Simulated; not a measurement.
# CH₄BFO₂: one molecule under many settings, part 2 of 2

Gaussian basis; the settings change from run to run.

## Step 9: r2SCAN0/def2-TZVPD

Set apart from the defaults: multiplicity 3, restricted open-shell orbitals, relativity set to none, the search for lower states set to full.

File in.yaml:

```yaml
crystal:
  periodic: [false, false, false]
  atoms:
    - {symbol: O, position_ang: [-0.009296, 1.282032, -0.884788]}
    - {symbol: B, position_ang: [0.259684, 0.130005, -0.217900]}
    - {symbol: O, position_ang: [1.425799, -0.577168, -0.298605]}
    - {symbol: C, position_ang: [-0.837403, -0.480252, 0.742139]}
    - {symbol: F, position_ang: [-2.000957, 0.268408, 0.787676]}
    - {symbol: H, position_ang: [0.690107, 1.609881, -1.454337]}
    - {symbol: H, position_ang: [2.099835, -0.216391, -0.878162]}
    - {symbol: H, position_ang: [-1.095895, -1.497947, 0.424417]}
    - {symbol: H, position_ang: [-0.443275, -0.564868, 1.762459]}
basis:
  gaussian: {orbitals: def2-TZVPD}
magnetization: {spin_polarized: false, initial_magnetization: 2}
hamiltonian: {xc: {name: r2SCAN0}, pseudopotentials: {relativity: none}}
scf: {lower_state_search: full}
output: {forces: true}
```

Run with:

```
dft run in.yaml --threads 2 --pin off --events-out ev --progress --plain --max-ram 4352MiB
```

What it wrote:

```text
Functional definition: r2SCAN0
  name "r2SCAN0"
  cite "Bursch, Neugebauer, Ehlert & Grimme, J. Chem. Phys. 156, 134105 (2022) doi:10.1063/5.0086040"
  cite "Furness, Kaplan, Ning, Perdew & Sun, J. Phys. Chem. Lett. 11, 8208 (2020) doi:10.1021/acs.jpclett.0c02405"
  cite "Furness, Kaplan, Ning, Perdew & Sun, J. Phys. Chem. Lett. 11, 9248 (2020) doi:10.1021/acs.jpclett.0c03077"
  parent r2scan
  parameter a = 0.25
  parameter k0 = 0.174
  parameter k1 = 0.065
  parameter a1 = 4.9479
  exchange = (1 - a)*r2scan_x(k0 = k0, k1 = k1, a1 = a1) + a*exact_x
  correlation = r2scan_c
1108 factors; their error is unknown
mean field evaluation 1: about -8573.3209 eV, gradient 7.0e1 eV
mean field evaluation 2: about -8548.1709 eV, gradient 1.3e2 eV
mean field evaluation 4: about -8578.1023 eV, gradient 3.8e1 eV
mean field evaluation 8: about -8582.1024 eV, gradient 1.6e1 eV
mean field evaluation 16: about -8582.7465 eV, gradient 1.2e-1 eV
mean field evaluation 32: about -8582.7559 eV, gradient 4.3e-6 eV
mean field evaluation 64: about -8582.7449 eV, gradient 3.7e-1 eV
mean field evaluation 96: about -8579.9948 eV, gradient 3.8e0 eV
mean field evaluation 128: about -8328.1879 eV, gradient 3.1e2 eV
mean field evaluation 160: about -8383.6630 eV, gradient 2.1e2 eV
mean field evaluation 192: about -8330.1815 eV, gradient 2.4e2 eV
mean field evaluation 224: about -8365.9833 eV, gradient 2.3e2 eV
mean field evaluation 256: about -8560.8549 eV, gradient 8.6e1 eV
mean field evaluation 288: about -8581.3325 eV, gradient 2.3e1 eV
mean field -8582.75590538 eV, -315.4104619219 hartree, gradient 4.4e-6 eV, S^2 2.000000; 14 other end points of the search recorded, 0 dependent functions left out
the calculation of the forces begins
reference -8582.75593370 eV, -315.4104629624 hartree; 21, 19 occupied and 209, 211 virtual orbitals, 1108 factors
Total energy: -8582.75593370 eV, -315.4104629624 hartree
Atom 0 at    -0.009296     1.282032    -0.884788 Å, force    -0.349162    -1.184887     0.989956 eV/Å
Atom 1 at     0.259684     0.130005    -0.217900 Å, force    -3.158451     1.875658     0.248485 eV/Å
Atom 2 at     1.425799    -0.577168    -0.298605 Å, force    -0.890943    -2.593926     2.239459 eV/Å
Atom 3 at    -0.837403    -0.480252     0.742139 Å, force    -0.143460     0.418822    -0.230436 eV/Å
Atom 4 at    -2.000957     0.268408     0.787676 Å, force     0.572315    -0.282341    -0.081242 eV/Å
Atom 5 at     0.690107     1.609881    -1.454337 Å, force     1.044965     0.167856    -0.625655 eV/Å
Atom 6 at     2.099835    -0.216391    -0.878162 Å, force     2.890683     1.743224    -2.627412 eV/Å
Atom 7 at    -1.095895    -1.497947     0.424417 Å, force     0.033437    -0.046829     0.079506 eV/Å
Atom 8 at    -0.443275    -0.564868     1.762459 Å, force     0.000616    -0.097577     0.007339 eV/Å
Dipole moment:    -0.356051    -0.380691     0.439002 e Å
```

Wall time 2.9 min (2 threads of Arm Neoverse V1, shared host); peak memory 0.98 GiB.

Largest force 4.278 eV/Å, dipole 3.27 D.

## Step 10: wB97X-V/aug-cc-pVDZ

in.yaml, as its differences from that of step 9:

```diff
@@ -13,6 +13,4 @@
 basis:
-  gaussian: {orbitals: def2-TZVPD}
-magnetization: {spin_polarized: false, initial_magnetization: 2}
-hamiltonian: {xc: {name: r2SCAN0}, pseudopotentials: {relativity: none}}
-scf: {lower_state_search: full}
+  gaussian: {orbitals: aug-cc-pVDZ}
+hamiltonian: {xc: {name: wB97X-V}}
 output: {forces: true}
```

Launched as before.

What it wrote:

```text
Functional definition: wB97X-V
  name "wB97X-V"
  cite "Mardirossian & Head-Gordon, Phys. Chem. Chem. Phys. 16, 9904 (2014) doi:10.1039/C3CP54374A"
  cite "Becke, J. Chem. Phys. 107, 8554 (1997) doi:10.1063/1.475007"
  cite "Vydrov & Van Voorhis, J. Chem. Phys. 133, 244103 (2010) doi:10.1063/1.3521275"
  parameter omega = 0.3/bohr
  parameter cx = 0.167
  parameter cx1 = 0.603
  parameter cx2 = 1.194
  parameter css0 = 0.556
  parameter css1 = -0.257
  parameter cos0 = 1.219
  parameter cos1 = -1.850
  parameter b = 6.0
  parameter c = 0.01
  exchange = spin_sum(e_x_unif_sr(omega)*poly(b97_u_x, 1 - cx, cx1, cx2)) + cx*exact_x_sr(omega) + exact_x_lr(omega)
  correlation = spin_sum(e_c_pw_same_spin*poly(b97_u_same, css0, css1))
      + integral(e_c_pw_opposite_spin*poly(b97_u_opposite, cos0, cos1)) + vv10(b, c)
1211 factors; their error is unknown
536 factors; integrals over basis functions are off by at most 4.8e-6 eV
mean field evaluation 1: about -8584.2697 eV, gradient 6.0e1 eV
mean field evaluation 2: about -8585.2239 eV, gradient 5.8e1 eV
mean field evaluation 4: about -8590.6342 eV, gradient 1.5e0 eV
mean field evaluation 8: about -8590.6384 eV, gradient 3.8e-2 eV
mean field evaluation 16: about -8590.6399 eV, gradient 8.7e-5 eV
mean field -8590.63989067 eV, -315.7001930372 hartree, gradient 1.4e-5 eV, S^2 0.000000; 0 other end points of the search recorded, 0 dependent functions left out
the calculation of the forces begins
reference -8590.63988802 eV, -315.7001929398 hartree; 20, 20 occupied and 131, 131 virtual orbitals, 1211 factors
Total energy: -8590.63988802 eV, -315.7001929398 hartree
Atom 0 at    -0.009296     1.282032    -0.884788 Å, force    -0.235309     0.396257    -0.158910 eV/Å
Atom 1 at     0.259684     0.130005    -0.217900 Å, force    -0.234011    -0.093223     0.175890 eV/Å
Atom 2 at     1.425799    -0.577168    -0.298605 Å, force     0.331977    -0.338150     0.072808 eV/Å
Atom 3 at    -0.837403    -0.480252     0.742139 Å, force     0.486681    -0.250693    -0.061062 eV/Å
Atom 4 at    -2.000957     0.268408     0.787676 Å, force    -0.566557     0.375266     0.015015 eV/Å
Atom 5 at     0.690107     1.609881    -1.454337 Å, force     0.124369     0.045766    -0.092701 eV/Å
Atom 6 at     2.099835    -0.216391    -0.878162 Å, force     0.105225     0.068330    -0.098498 eV/Å
Atom 7 at    -1.095895    -1.497947     0.424417 Å, force    -0.077723    -0.204021    -0.073559 eV/Å
Atom 8 at    -0.443275    -0.564868     1.762459 Å, force     0.065349     0.000468     0.221015 eV/Å
Dipole moment:     0.696261     0.000909    -0.339800 e Å
```

Wall time 12 s (2 threads of Arm Neoverse V1, shared host); peak memory 0.46 GiB.

Largest force 0.680 eV/Å, dipole 3.72 D.

## Step 11: The runs in one table

```
               level  charge  multiplicity              geometry  functions  energy (eV)     time
 B2GP-PLYP/def2-SVPD       0             1               relaxed        141    -8577.175     11 s
      RPBE/def2-SVPD       1             2               relaxed        141    -8580.807     15 s
   BLYP/x2c-TZVPPall       0             1  shaken, point charge        211    -8598.769    1.6 s
        RPBE/pcseg-2       0             3               relaxed        206    -8588.899     38 s
r2SCAN50/aug-cc-pVDZ       0             3               relaxed        151    -8578.858     61 s
LC-wPBE/x2c-TZVPPall       0             1               relaxed        211    -8596.777      3 s
     B97/aug-pcseg-2       0             1                shaken        322    -8592.686     19 s
  r2SCAN0/def2-TZVPD       0             3               relaxed        230    -8582.756  2.9 min
 wB97X-V/aug-cc-pVDZ       0             1               relaxed        151    -8590.640     12 s
```

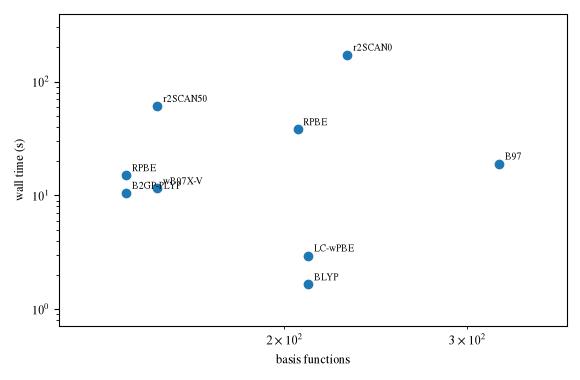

Wall time against the number of basis functions (shared host).

## Step 12: Results

The summary covers parts 1 to 2.

| quantity | value |
| --- | --- |
| runs | 9 |
| quickest | BLYP/x2c-TZVPPall, 1.6 s |
| slowest | r2SCAN0/def2-TZVPD, 2.9 min |
| spread of total energies, same state and geometry | 19.6 eV |
| dipole, same state and geometry | 3.72 to 3.83 D |

In words: r2SCAN0/def2-TZVPD took 104 times as long as BLYP/x2c-TZVPPall. The jobs differ in tasks and options as well as level. Total energies at one charge and spin differ by 20 eV between levels, so only differences within one level mean anything. At the PBE0-D4/def2-TZVP geometry and in the same state, runs without warnings or point charges leave forces up to 0.68 eV/Å (wB97X-V/aug-cc-pVDZ), against 3.8 eV/Å where the atoms were moved.
